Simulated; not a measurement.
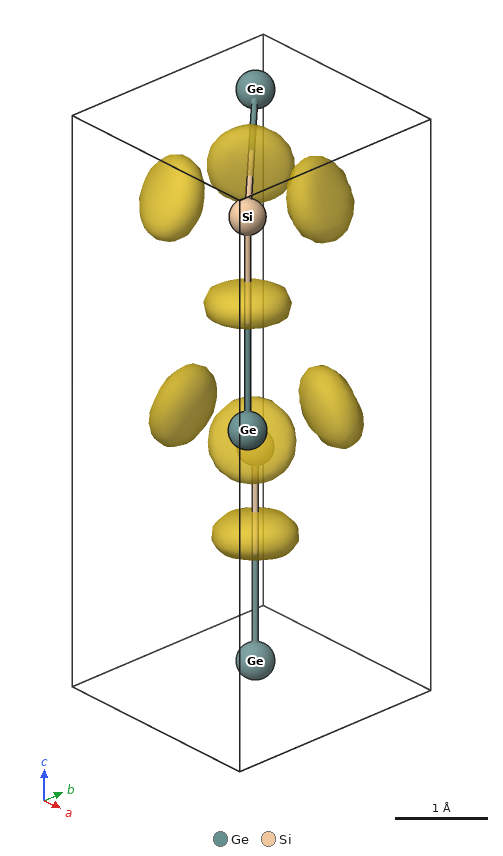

SiGe. Isosurface of the ELF at 0.85 (yellow), seen slightly off an axis. Core shells and regions of very low density are left out. Sticks mark near contacts.

Space group P6₃mc; a structure from a database of computed crystals, not necessarily the ambient phase.

The calculation used Kohn-Sham DFT of a periodic cell, PBEsol, built-in PAW.

In a PAW calculation such maps are meaningful between the atoms, not at the nuclei.

Q: Identify the bonds, lone pairs and shells in this picture.

A: The ELF exceeds this value in eight regions between bonded Ge–Si atoms (shared pairs), counted in one cell of 4 atoms. Any copies at cell faces, edges or corners count once. Along the contacts the grid gives the following. Si–Ge (2.40 Å): the ELF peaks at about 0.90 between the atoms: a covalent bond.

Time and hardware: the PBEsol relaxation behind this (4 atoms in its input) took 2.1 s of wall time on 2 threads of Intel Xeon 6975P-C (Granite Rapids), with a peak memory of 0.41 GiB. The host was shared, and the program was a development build.
